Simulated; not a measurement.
# CH$_{7}$BGaN: single-point calculation

The run: single-point calculation of CH$_{7}$BGaN, SMILES BN[CH2][GaH2]. Method and program: RKS PBE/def2-TZVP.

Some settings of this run were made unusual or wrong on purpose. The geometry was changed on purpose from one at this level: PBE0-D4/def2-TZVP.

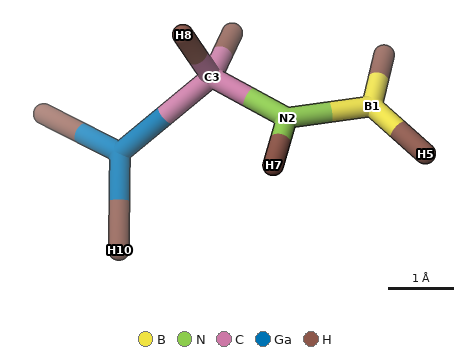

Figure 1. The input geometry (stick view, seen at a tilt; atoms are numbered from 1 in the order of the input). Sticks mark near contacts. Bond lengths as drawn: B–H 1.19 to 1.20 Å, B–N 1.37 Å, C–Ga 1.98 Å, C–H 1.07 to 1.12 Å, C–N 1.40 Å, Ga–H 1.53 to 1.60 Å and H–N 1.05 Å.

Input
```yaml
crystal:
  periodic: [false, false, false]
  atoms:
    - {symbol: B, position_ang: [-0.662680, 1.806285, 0.719022]}
    - {symbol: N, position_ang: [0.206861, 0.794864, 0.413019]}
    - {symbol: C, position_ang: [0.051974, -0.600394, 0.442979]}
    - {symbol: Ga, position_ang: [0.434194, -1.572167, -1.241232]}
    - {symbol: H, position_ang: [-0.333503, 2.937986, 0.523682]}
    - {symbol: H, position_ang: [-1.768245, 1.447400, 0.997714]}
    - {symbol: H, position_ang: [1.174186, 1.072405, 0.102239]}
    - {symbol: H, position_ang: [0.592798, -1.074935, 1.237602]}
    - {symbol: H, position_ang: [-1.030075, -0.788025, 0.677791]}
    - {symbol: H, position_ang: [1.218315, -0.928912, -2.385421]}
    - {symbol: H, position_ang: [-0.079779, -3.072069, -1.464156]}
basis:
  gaussian: {orbitals: def2-TZVP, final_grid: {core_spheres: 1, valence_spheres: 1, degree: 3}}
hamiltonian: {xc: {name: PBE}}
```

Machine: 4 threads of Arm Neoverse V2, 23 GiB of memory available, shared host.

Run as:
```bash
dft run in.yaml --threads 4 --pin off --events-out ev --progress --plain --max-ram 10444MiB
```

The program's output
```
Functional definition: PBE
  name "PBE"
  cite "Perdew, Burke & Ernzerhof, Phys. Rev. Lett. 77, 3865 (1996) doi:10.1103/PhysRevLett.77.3865"
  parent pbe
  parameter kappa = 0.804
  parameter beta = 0.06672455060314922
  exchange = pbe_x(kappa = kappa, mu = beta*pi^2/3)
  correlation = pbe_c(beta = beta)
1180 factors; their error is unknown
mean field evaluation 1: about -55669.7807 eV, gradient 8.3e1 eV
mean field evaluation 2: about -55584.9566 eV, gradient 1.8e2 eV
mean field evaluation 4: about -55683.2948 eV, gradient 1.4e1 eV
mean field evaluation 8: about -55683.7045 eV, gradient 1.1e-1 eV
mean field evaluation 16: about -55779.3273 eV, gradient 8.8e1 eV
mean field evaluation 32: about -55822.4624 eV, gradient 1.5e-3 eV
mean field evaluation 64: about -55822.4421 eV, gradient 2.9e-1 eV
mean field evaluation 96: about -55806.6215 eV, gradient 5.1e1 eV
a density is far from that of the atoms, so the factors are made again for it
1734 factors; integrals over basis functions are off by at most 1.9e-4 eV
mean field evaluation 128: about -55597.7076 eV, gradient 1.4e2 eV
mean field -55822.43943374 eV, -2051.4368113814 hartree, gradient 2.7e-5 eV, S^2 0.000000; 0 other end points of the search recorded, 0 dependent functions left out
reference -55822.43966118 eV, -2051.4368197397 hartree; 28, 28 occupied and 155, 155 virtual orbitals, 1734 factors
Total energy: -55822.43966118 eV, -2051.4368197397 hartree
```

Outcome

| quantity | value |
| --- | --- |
| outcome | converged |
| total energy | −55822.4397 eV |
| SCF solution under orbital rotations | stable |
| wall time | 23 s (CPU time 79 s) |
| peak memory | 0.44 GiB |

Diagnosis

This input holds a deliberate fault: grid. The program still converged; that alone doesn't make its numbers results for the intended system.
